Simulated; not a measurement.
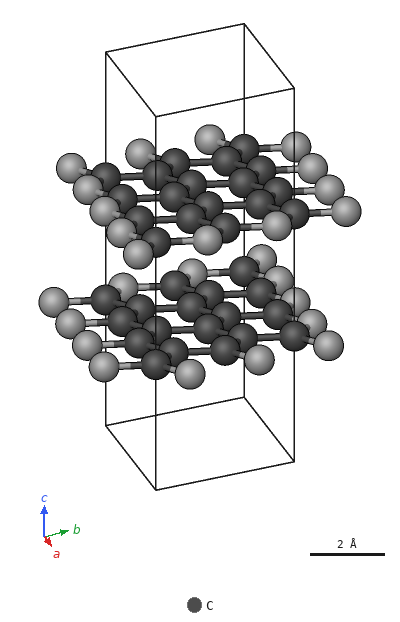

The starting structure (ball-and-stick view of the 3 × 2 repeat of the cell, with the vacuum cut short, seen slightly off an axis; neighbours outside the cell are drawn fainter).

**C: geometry relaxation**

C (slab, 4 atoms in the cell), computed with DFT PBE+D3(BJ), scalar-relativistic, plane waves, PAW, no spin polarisation.

The structure derives from an entry of the Crystallography Open Database.

### The program's output
```
Engine: dft, x86_64-unknown-linux-gnu
Pseudopotentials: kind: paw
Pseudopotential: C, paw, valence charge 4, recommended cutoff 420 eV (normal), C.paw
Functional definition: PBE
  parameter kappa = 0.804
  parameter beta = 0.06672455060314922
  exchange = pbe_x(kappa = kappa, mu = beta*pi^2/3)
  correlation = pbe_c(beta = beta)
Crystal: 4 atoms, lattice volume = 172.328 Å³
Basis set: ecut = 420 eV, 3247 PW (Γ), exchange–correlation on 36×36×450 points (8 copies of the dense FFT grid, shifted against one another)
Bands: 12, of which v1, the nominal top of the filled ones, is band 8 counted from 1 (7 counted from 0)
Symmetry: 12 space group operations
Space group: P-3m1 (ITA 164), of the structure as read, at distance tolerance 5.6e-5 Å
k-points: 48 of 441
Non-local potential: C, projectors of the file, l = 0: 2, l = 1: 2, l = 2: 1
PAW form: soft (Blöchl's): semilocal exchange-correlation on the pseudo side does not see the compensation charge
PAW one-centre angular grid: C, 110 points (default); XC on 64 Gauss nodes
Initial density: superposition of atomic densities (neutral atoms: chi_scale 0, normalization atom), corrected by the library's trained network
Initial wavefunctions: pseudopotential atomic-orbital guess
Functional: x = pbe(κ = 0.804, μ = 0.2195149727645171), c = pbe(β = 0.06672455060314922)
SCF iter   1: F=—  HF=-1004.221695 eV  |F-HF|=—  |Δ(HF+E_count)|=         —  Δρ=1.56e-3  dr2=5.21e-3  ethr=1.77e-3  ⟨swp⟩=9.1  Hψ=5129  notcnv=0
preconditioner: auto → LDOS  [metal: Δε(μ)=0.000 eV  Ē_g=14.902 eV  σ=0.100 eV  W_gap=0.00  n_scr=18 (ndim 8)  ℏωp=11.3 eV  f_vac=0.771  D(μ)=0.10/eV (n_scr^D=2)  β→1.0]
SCF iter   2: F=—  HF=-1004.223094 eV  |F-HF|=—  |Δ(HF+E_count)|=   1.40e-3  Δρ=7.82e-4  dr2=4.03e-3  ethr=3.25e-5  ⟨swp⟩=3.7  Hψ=1928  notcnv=0
SCF iter   3: F=—  HF=-1004.221982 eV  |F-HF|=—  |Δ(HF+E_count)|=   1.11e-3  Δρ=2.99e-4  dr2=6.05e-4  ethr=2.52e-5  ⟨swp⟩=2.9  Hψ=1159  notcnv=0
SCF iter   4: F=—  HF=-1004.221865 eV  |F-HF|=—  |Δ(HF+E_count)|=   1.17e-4  Δρ=7.84e-5  dr2=1.53e-5  ethr=3.78e-6  ⟨swp⟩=3.0  Hψ=1054  notcnv=0
SCF iter   5: F=—  HF=-1004.221866 eV  |F-HF|=—  |Δ(HF+E_count)|=   6.55e-7  Δρ=1.43e-5  dr2=3.55e-7  ethr=9.55e-8  ⟨swp⟩=2.8  Hψ=1189  notcnv=0
iter 6 did not close the SCF: its close was put off until two iterations running show no level that it waits for move by more than its bar (scf_convergence_deferred on its scf_iter line)
SCF iter   6: F=-1004.221866 eV  HF=-1004.221866 eV  |F-HF|=1.49e-8  |Δ(HF+E_count)|=   1.78e-7  Δρ=5.80e-6  dr2=4.69e-8  ethr=6.25e-10  ⟨swp⟩=14.9  Hψ=4555  notcnv=0
iter 7 did not close the SCF: its close was put off until two iterations running show no level that it waits for move by more than its bar (scf_convergence_deferred on its scf_iter line)
SCF iter   7: F=-1004.221866 eV  HF=-1004.221866 eV  |F-HF|=7.03e-9  |Δ(HF+E_count)|=   2.68e-8  Δρ=1.48e-6  dr2=1.59e-9  ethr=2.93e-10  ⟨swp⟩=5.6  Hψ=3095  notcnv=0
iter 8 did not close the SCF: its close was put off until two iterations running show no level that it waits for move by more than its bar (scf_convergence_deferred on its scf_iter line)
SCF iter   8: F=-1004.221866 eV  HF=-1004.221866 eV  |F-HF|=1.57e-11  |Δ(HF+E_count)|=   7.26e-9  Δρ=9.41e-8  dr2=1.74e-11  ethr=9.94e-12  ⟨swp⟩=3.1  Hψ=2503  notcnv=0
SCF iter   9: F=-1004.221866 eV  HF=-1004.221866 eV  |F-HF|=2.16e-11  |Δ(HF+E_count)|=  1.58e-11  Δρ=1.42e-8  dr2=5.29e-13  ethr=1.00e-12  ⟨swp⟩=2.0  Hψ=1695  notcnv=0
SCF 1 converged in 9 iterations: F = -1004.221866 eV  dr2 = 5.29e-13
  greatest PAW one-centre occupation: 0.673 electrons in one spin orbital (limit 2), on the C atom at site 2 (counted from 0), in its partial waves of l = 0
relax step   1: F+E_penalty+E_count = -1004.22186574 eV  Δ(F+E_penalty+E_count) = +0.000e0 eV  max|allowed force component| = 6.066e-5 eV/Å  Δτ_max = 0.0000 Å  P = +0.005 N/m  Ω = 172.328 Å³  fix = [c, alpha, beta]  reactions: c +0.000 N/m  (9 SCF iters, dr2 threshold 1.00e-7 eV, accepted)
Crystal: 4 atoms, lattice volume = 172.329 Å³
Initial density: handed on by an earlier stage of this run
Initial wavefunctions: those handed on with the density
iter 1 solved again at ethr=5.49e-8 eV; its pass at ethr=3.10e-3 eV (dr2=8.79e-6 eV) is discarded
SCF iter   1: F=—  HF=-1004.221893 eV  |F-HF|=—  |Δ(HF+E_count)|=         —  Δρ=7.98e-5  dr2=9.15e-6  ethr=5.49e-8  ⟨swp⟩=2.3  Hψ=4240  notcnv=0
preconditioner: auto → LDOS  [metal: Δε(μ)=0.318 eV  Ē_g=14.842 eV  σ=0.100 eV  W_gap=0.50  n_scr=18 (ndim 8)  ℏωp=11.3 eV  f_vac=0.772  D(μ)=0.10/eV (n_scr^D=2)  β→1.0]
SCF iter   2: F=—  HF=-1004.221919 eV  |F-HF|=—  |Δ(HF+E_count)|=   2.68e-5  Δρ=5.19e-5  dr2=1.90e-5  ethr=5.49e-8  ⟨swp⟩=3.5  Hψ=1185  notcnv=0
SCF iter   3: F=—  HF=-1004.221911 eV  |F-HF|=—  |Δ(HF+E_count)|=   8.80e-6  Δρ=6.52e-6  dr2=5.73e-7  ethr=5.49e-8  ⟨swp⟩=2.8  Hψ=1042  notcnv=0
SCF iter   4: F=—  HF=-1004.221865 eV  |F-HF|=—  |Δ(HF+E_count)|=   4.58e-5  Δρ=7.40e-7  dr2=3.40e-9  ethr=3.58e-9  ⟨swp⟩=3.2  Hψ=984  notcnv=0
iter 5 did not close the SCF: its close was put off until two iterations running show no level that it waits for move by more than its bar (scf_convergence_deferred on its scf_iter line)
SCF iter   5: F=-1004.221865 eV  HF=-1004.221865 eV  |F-HF|=3.55e-11  |Δ(HF+E_count)|=   2.39e-9  Δρ=1.24e-7  dr2=2.06e-11  ethr=1.00e-12  ⟨swp⟩=7.7  Hψ=4429  notcnv=0
iter 6 did not close the SCF: its close was put off until two iterations running show no level that it waits for move by more than its bar (scf_convergence_deferred on its scf_iter line)
SCF iter   6: F=-1004.221865 eV  HF=-1004.221865 eV  |F-HF|=5.68e-12  |Δ(HF+E_count)|=  3.37e-11  Δρ=7.06e-8  dr2=6.77e-12  ethr=1.00e-12  ⟨swp⟩=4.2  Hψ=2576  notcnv=0
SCF iter   7: F=-1004.221865 eV  HF=-1004.221865 eV  |F-HF|=3.87e-12  |Δ(HF+E_count)|=  1.16e-11  Δρ=2.23e-8  dr2=4.31e-13  ethr=1.00e-12  ⟨swp⟩=4.3  Hψ=2465  notcnv=0
SCF 2 converged in 7 iterations: F = -1004.221865 eV  dr2 = 4.31e-13
relax step   2: F+E_penalty+E_count = -1004.22186477 eV  Δ(F+E_penalty+E_count) = +9.713e-7 eV  max|allowed force component| = 1.082e-4 eV/Å  Δτ_max = 0.0005 Å  P = +0.001 N/m  Ω = 172.329 Å³  energy of the carried Pulay correction = -9.496e-7 eV  fix = [c, alpha, beta]  (7 SCF iters, dr2 threshold 4.05e-11 eV, rejected (line search))
Crystal: 4 atoms, lattice volume = 172.330 Å³
iter 1 solved again at ethr=2.26e-8 eV; its pass at ethr=3.10e-3 eV (dr2=3.62e-6 eV) is discarded
SCF iter   1: F=—  HF=-1004.221893 eV  |F-HF|=—  |Δ(HF+E_count)|=         —  Δρ=5.12e-5  dr2=3.77e-6  ethr=2.26e-8  ⟨swp⟩=2.5  Hψ=4247  notcnv=0
preconditioner: auto → LDOS  [metal: Δε(μ)=0.317 eV  Ē_g=14.842 eV  σ=0.100 eV  W_gap=0.50  n_scr=18 (ndim 8)  ℏωp=11.3 eV  f_vac=0.772  D(μ)=0.10/eV (n_scr^D=2)  β→1.0]
SCF iter   2: F=—  HF=-1004.221914 eV  |F-HF|=—  |Δ(HF+E_count)|=   2.09e-5  Δρ=3.33e-5  dr2=7.83e-6  ethr=2.26e-8  ⟨swp⟩=3.5  Hψ=1173  notcnv=0
SCF iter   3: F=—  HF=-1004.221912 eV  |F-HF|=—  |Δ(HF+E_count)|=   2.13e-6  Δρ=4.09e-6  dr2=2.37e-7  ethr=2.26e-8  ⟨swp⟩=2.9  Hψ=1042  notcnv=0
SCF iter   4: F=—  HF=-1004.221864 eV  |F-HF|=—  |Δ(HF+E_count)|=   4.70e-5  Δρ=4.90e-7  dr2=1.69e-9  ethr=1.48e-9  ⟨swp⟩=3.2  Hψ=998  notcnv=0
SCF iter   5: F=—  HF=-1004.221864 eV  |F-HF|=—  |Δ(HF+E_count)|=  7.65e-10  Δρ=8.42e-8  dr2=8.95e-12  ethr=1.05e-11  ⟨swp⟩=3.2  Hψ=1184  notcnv=0
SCF iter   6: F=—  HF=-1004.221864 eV  |F-HF|=—  |Δ(HF+E_count)|=  2.39e-12  Δρ=4.45e-8  dr2=2.43e-12  ethr=5.59e-14 (applied; sched 1.00e-12)  ⟨swp⟩=3.2  Hψ=1240  notcnv=0
SCF iter   7: F=—  HF=-1004.221864 eV  |F-HF|=—  |Δ(HF+E_count)|=  1.14e-12  Δρ=2.01e-8  dr2=3.60e-13  ethr=1.52e-14 (applied; sched 1.00e-12)  ⟨swp⟩=2.5  Hψ=1040  notcnv=0
SCF iter   8: F=-1004.221864 eV  HF=-1004.221864 eV  |F-HF|=1.27e-11  |Δ(HF+E_count)|=  9.09e-13  Δρ=6.03e-9  dr2=3.39e-14  ethr=1.00e-12  ⟨swp⟩=8.0  Hψ=3349  notcnv=0
SCF 3 converged in 8 iterations: F = -1004.221864 eV  dr2 = 3.39e-14
relax step   3: F+E_penalty+E_count = -1004.22186449 eV  Δ(F+E_penalty+E_count) = +1.249e-6 eV  max|allowed force component| = 3.255e-6 eV/Å  Δτ_max = 0.0002 Å  P = +0.000 N/m  Ω = 172.330 Å³  energy of the carried Pulay correction = -1.278e-6 eV  fix = [c, alpha, beta]  reactions: c +0.000 N/m  (8 SCF iters, accepted)
Initial wavefunctions: pseudopotential atomic-orbital guess (no wavefunctions were taken with the density)
iter 1 solved again at ethr=2.71e-7 eV; its pass at ethr=3.10e-3 eV (dr2=4.34e-5 eV) is discarded
SCF iter   1: F=—  HF=-1004.221899 eV  |F-HF|=—  |Δ(HF+E_count)|=         —  Δρ=6.26e-7  dr2=1.53e-10  ethr=2.71e-7  ⟨swp⟩=5.7  Hψ=7816  notcnv=0
eigensolver tolerance schedule: the retry pair's looser diagonalisation over-reported the residual by 283800.29 of it (diagonalisation noise at an unbounded share of the residual, at the tolerance the schedule requests for it); recorded, not acted on — ethr = c·dr2/N_el stays at c = 1.0e-1
SCF iter   2: F=—  HF=-1004.221868 eV  |F-HF|=—  |Δ(HF+E_count)|=   3.08e-5  Δρ=6.11e-7  dr2=1.75e-10  ethr=9.56e-13 (applied; sched 1.00e-12)  ⟨swp⟩=6.4  Hψ=2330  notcnv=0
SCF iter   3: F=—  HF=-1004.221868 eV  |F-HF|=—  |Δ(HF+E_count)|=  8.53e-10  Δρ=3.12e-7  dr2=3.77e-11  ethr=1.00e-12  ⟨swp⟩=2.9  Hψ=993  notcnv=0
SCF iter   4: F=—  HF=-1004.221868 eV  |F-HF|=—  |Δ(HF+E_count)|=  1.23e-10  Δρ=2.46e-7  dr2=2.40e-11  ethr=2.36e-13 (applied; sched 1.00e-12)  ⟨swp⟩=2.5  Hψ=996  notcnv=0
SCF iter   5: F=—  HF=-1004.221868 eV  |F-HF|=—  |Δ(HF+E_count)|=  1.91e-10  Δρ=1.08e-7  dr2=4.52e-12  ethr=1.50e-13 (applied; sched 1.00e-12)  ⟨swp⟩=2.2  Hψ=998  notcnv=0
SCF iter   6: F=-1004.221868 eV  HF=-1004.221868 eV  |F-HF|=1.27e-11  |Δ(HF+E_count)|=  2.84e-11  Δρ=8.87e-9  dr2=3.61e-14  ethr=1.00e-12  ⟨swp⟩=9.2  Hψ=4123  notcnv=0
SCF 4 converged in 6 iterations: F = -1004.221868 eV  dr2 = 3.61e-14
relax step   4: F+E_penalty+E_count = -1004.22186833 eV  Δ(F+E_penalty+E_count) = -3.838e-6 eV  max|allowed force component| = 3.347e-6 eV/Å  Δτ_max = 0.0000 Å  P = +0.000 N/m  Ω = 172.330 Å³  fix = [c, alpha, beta]  reactions: c +0.000 N/m  stress off target by 3.88e-4 N/m on what of the cell is left free  SCF on the basis re-selected at this cell (its energy is not comparable with the rows above)  (6 SCF iters)
```

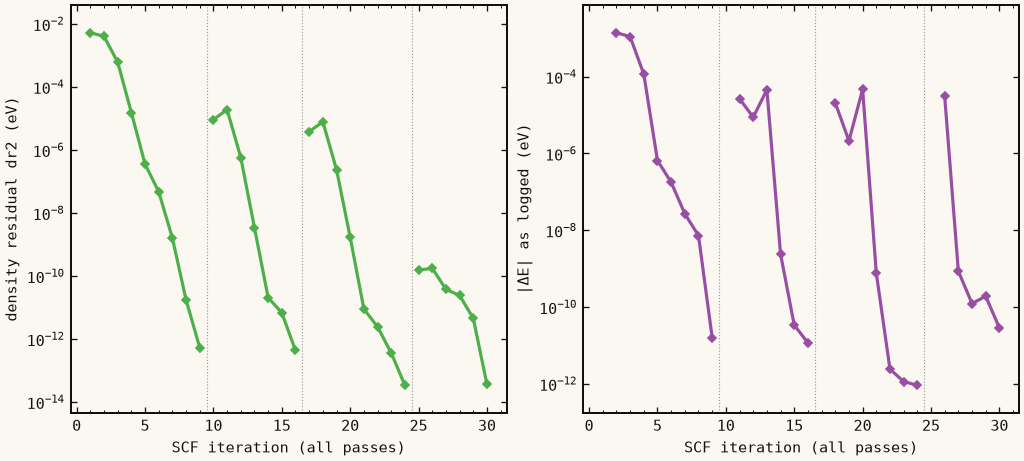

Convergence of the self-consistent field: density residual dr2 and size of the energy change against the SCF iteration. The dotted lines part the SCF passes of the relaxation: geometry steps, rejected trials and re-solves on a re-selected basis. The passes take 9, 7, 8 and 6 iterations.

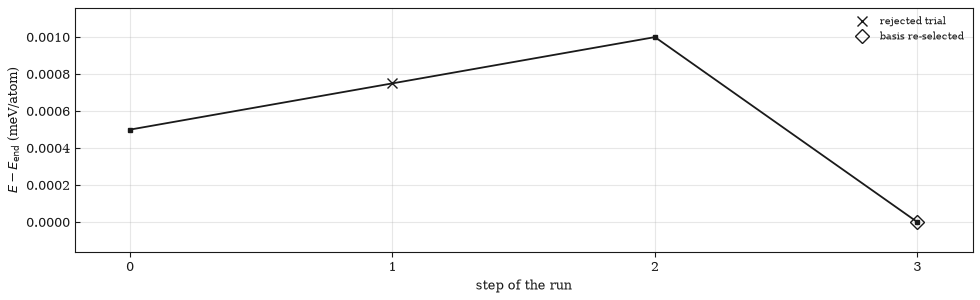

Progress of the relaxation, step by step (the first geometry is step 0 here and step 1 in the log). The atoms keep their places (all moves are under 0.005 Å). The lattice vectors keep their values. After 2 geometry steps the energy has risen by next to nothing (0.0 meV per atom). The line search rejected the trial step at point 1 (counted from 0) and went back. A last SCF at the same geometry on a re-selected plane-wave basis shifts the energy by next to nothing (0.0 meV per atom).

```
basis re-selected at this cell: Δ(F+E_penalty+E_count) = -3.838e-6 eV, ΔP = +0.000 N/m vs the last step (what re-selecting the basis moved, of the pressure what is left beyond the Pulay correction that the steps carried, after the strain that the cell walked since its last selection, with what the two solves' SCF thresholds leave and, on support functions, any second-order correction that the steps lacked; it is no measure of the basis error at this ecutwfc). This SCF's stress stands 3.88e-4 N/m from its target on what of the cell is left free (relax.cell.stress_2d_tol is 5.00e-3 N/m) and its largest allowed force component is 3.35e-6 eV/Å (relax.f_tol is 1.50e-3 eV/Å): within both
SCF converged after 6 iterations
Free energy (F): -1004.221868 eV
Harris-Foulkes:  -1004.221868 eV  (|F-HF|=1.27e-11)
Internal energy: -1004.221357 eV  (E = F + TS)
E sigma→0 (E₀):  -1004.221612 eV
Entropy (-TS):   -0.000512 eV (-0.128 meV/atom)
Fermi energy:    -4.274502 eV
--- Per-component energies (eV) ---
  E_band       = -214.611336
  E_kinetic    = 363.527801
  E_local      = -27728.257158  (includes V_loc(G=0)·N_el)
  E_nonlocal   = 109.192556
  E_hartree    = 13652.894776
  E_xc         = -191.958197
  E_vxc        = -237.653330  (∫ρ·V_xc dr)
  E_paw        = -397.373196  (= ΣΔE_a)
  E_vpaw       = -27.210781  (= ΣTr[D̂ρ^β])
  E_aug_tail   = 0.000030  (compensation charges beyond the density's cutoff)
  E_ewald      = 13188.225975
  E_disp       = -0.473943  (pairwise vdW)
  E_smearing   = -0.000512  (= −TS)
  E_closure    = 0.000000  (closes the sum)
  Σ components = -1004.221868   (vs F -1004.221868, Δ=0.00e0)
--- Forces (eV/Å), atoms counted from 1 ---
  atom   1  C      0.00000000     0.00000000     0.00000335
  atom   2  C      0.00000000    -0.00000000     0.00000116
  atom   3  C      0.00000000    -0.00000000    -0.00000335
  atom   4  C      0.00000000     0.00000000    -0.00000116
  max |Σ_I F_I| component: 1.48e-16 eV/Å
--- 2D stress c σ (N/m, compression-positive) ---
        0.000388      -0.000000      -0.000000
       -0.000000       0.000388       0.000000
       -0.000000       0.000000       0.000000
  P = ½ c Tr σ = 0.0004 N/m
--- Band table (eV; the first three rows and the last of 48) ---
  k-point 0: bands = ["-23.8572", "-23.7228", "-12.3317", "-11.4274", "-7.3084", "-7.3084", "-7.3008", "-7.3008", "-0.8512 (-0.8514°)", "-0.4933 (-0.4946°)", "0.3540", "0.4600"]
  k-point 1: bands = ["-23.8034", "-23.6695", "-12.2667", "-11.3644", "-7.5301", "-7.5200", "-7.4254", "-7.4160", "-0.7791 (-0.7792°)", "-0.4202 (-0.4215°)", "0.4282", "0.5343"]
  k-point 2: bands = ["-23.6422", "-23.5097", "-12.0722", "-11.1757", "-8.1517", "-8.1357", "-7.7450", "-7.7322", "-0.5628 (-0.5629°)", "-0.2009 (-0.2022°)", "0.6506", "0.7573"]
  k-point 47: bands = ["-16.9104", "-16.8663", "-16.8663", "-16.8264", "-14.8331", "-14.8331", "-4.5755", "-4.2745", "-4.2745", "-3.9570", "6.3056", "6.3056"]
  ° read free of the cell's end (the report's vacuum.weakly_bound_levels)
--- Relaxed structure (3 steps of the walk, 2 accepted, 1 SCFs on fresh bases) ---
  F+E_penalty+E_count = -1004.22186833 eV   max|allowed force component| = 3.347e-6 eV/Å   (the final SCF, on the basis selected at the relaxed cell)
  cell:  # Å, volume = 172.3298 Å³
    - [2.465312221921761, 2.2752382881552557e-34, 4.9784051796744156e-85]
    - [-1.2326561109608805, 2.1350230124445044, -2.681149640468831e-85]
    - [6.61160043151615e-84, -2.94352122097803e-85, 32.7405397249]
  atoms:
    - { symbol: C, position: [2.5035580231215335e-21, -4.811041542169982e-34, 0.44801738902242194] }
    - { symbol: C, position: [0.6666666666666667, 0.33333333333333337, 0.4480042513564838] }
    - { symbol: C, position: [-2.5035580231228474e-21, -4.811041542169982e-34, 0.5519826109775782] }
    - { symbol: C, position: [0.33333333333333337, 0.6666666666666669, 0.5519957486435162] }
```

### Trajectory as extended XYZ (Å, eV, eV/Å), 4 frames, from step=1 to step=4
```
4
Lattice="2.4653 0.0000 0.0000 -1.2326 2.1350 0.0000 0.0000 0.0000 32.7405" Properties=species:S:1:pos:R:3:forces:R:3 step=1 energy=-1004.22187
C     0.0000    0.0000   14.6682    0.0000   0.0000   0.0000
C     1.2326    0.7117   14.6677    0.0000   0.0000   0.0001
C     0.0000    0.0000   18.0724    0.0000   0.0000   0.0000
C     0.0000    1.4233   18.0728    0.0000   0.0000  -0.0001
4
Lattice="2.4653 0.0000 0.0000 -1.2327 2.1350 0.0000 0.0000 0.0000 32.7405" Properties=species:S:1:pos:R:3:forces:R:3 step=2 energy=-1004.22186 accepted=F
C     0.0000    0.0000   14.6686    0.0000   0.0000  -0.0001
C     1.2327    0.7117   14.6682    0.0000   0.0000  -0.0001
C     0.0000    0.0000   18.0719    0.0000   0.0000   0.0001
C     0.0000    1.4233   18.0723    0.0000   0.0000   0.0001
4
Lattice="2.4653 0.0000 0.0000 -1.2327 2.1350 0.0000 0.0000 0.0000 32.7405" Properties=species:S:1:pos:R:3:forces:R:3 step=3 energy=-1004.22186
C     0.0000    0.0000   14.6683    0.0000   0.0000   0.0000
C     1.2327    0.7117   14.6679    0.0000   0.0000   0.0000
C     0.0000    0.0000   18.0722    0.0000   0.0000   0.0000
C     0.0000    1.4233   18.0726    0.0000   0.0000   0.0000
4
Lattice="2.4653 0.0000 0.0000 -1.2327 2.1350 0.0000 0.0000 0.0000 32.7405" Properties=species:S:1:pos:R:3:forces:R:3 step=4 energy=-1004.22187
C     0.0000    0.0000   14.6683    0.0000   0.0000   0.0000
C     1.2327    0.7117   14.6679    0.0000   0.0000   0.0000
C     0.0000    0.0000   18.0722    0.0000   0.0000   0.0000
C     0.0000    1.4233   18.0726    0.0000   0.0000   0.0000
```

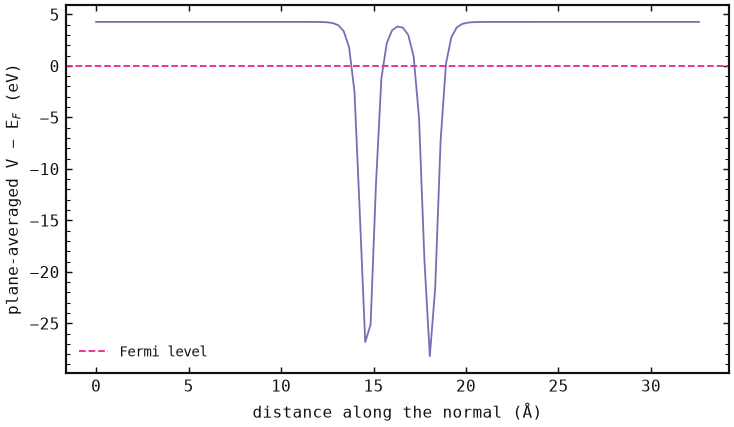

Plane average of the electrostatic potential energy of an electron across the cell, from the Fermi level. The vacuum level lies 4.27 eV above the Fermi level.

This output came from the following input.

### Input file
```yaml
crystal:
  lattice:
    - [2.4652982926, 0.0, 0.0]
    - [-1.2326491463, 2.1350109493, 0.0]
    - [0.0, 0.0, 32.7405397249]
  atoms:
    - { symbol: C, position: [0.0, 0.0, 0.4480122951] }
    - { symbol: C, position: [0.6666666667, 0.3333333333, 0.4479991435] }
    - { symbol: C, position: [0.0, 0.0, 0.5519877049] }
    - { symbol: C, position: [0.3333333333, 0.6666666667, 0.5520008565] }
  periodic: [true, true, false]
basis:
  ecutwfc: 420
kpoints:
  mp_grid: { grid: [21, 21, 1] }
hamiltonian:
  xc: pbe
  dispersion: d3bj
scf:
  occupations: { method: gaussian, width: 0.1 }
output:
  forces: true
  stress: true
  eigenvalues: true
relax:
  adjacent_minimum: "off"
  f_tol: 0.0015
  max_steps: 50
  cell: { stress_2d_tol: 0.005 }
```

Launch command:
```bash
dft run input.yaml --threads 1 --pin off --max-ram 2560MiB --backend cpu --events-out ev --progress --plain --runs-dir out
```

### Key numbers

```json
{"quantity": "outcome", "value": "converged"}
{"quantity": "electrons treated", "value": "16"}
{"quantity": "free energy", "value": "−1004.2219 eV"}
{"quantity": "work function, top face", "value": "4.27 eV"}
{"quantity": "work function, bottom face", "value": "4.27 eV"}
{"quantity": "Fermi energy", "value": "−4.275 eV"}
{"quantity": "gap on the k-point mesh", "value": "none (metallic)"}
{"quantity": "final volume", "value": "172.33 Å³"}
{"quantity": "work function (upper face)", "value": "4.27 eV"}
{"quantity": "largest force (length of the vector) at the end", "value": "under 0.001 eV/Å"}
{"quantity": "hardware", "value": "1 thread of Intel Xeon (Sapphire Rapids), 192 GiB of memory available, shared host"}
{"quantity": "wall time", "value": "26 s"}
{"quantity": "peak memory", "value": "0.54 GiB"}
```
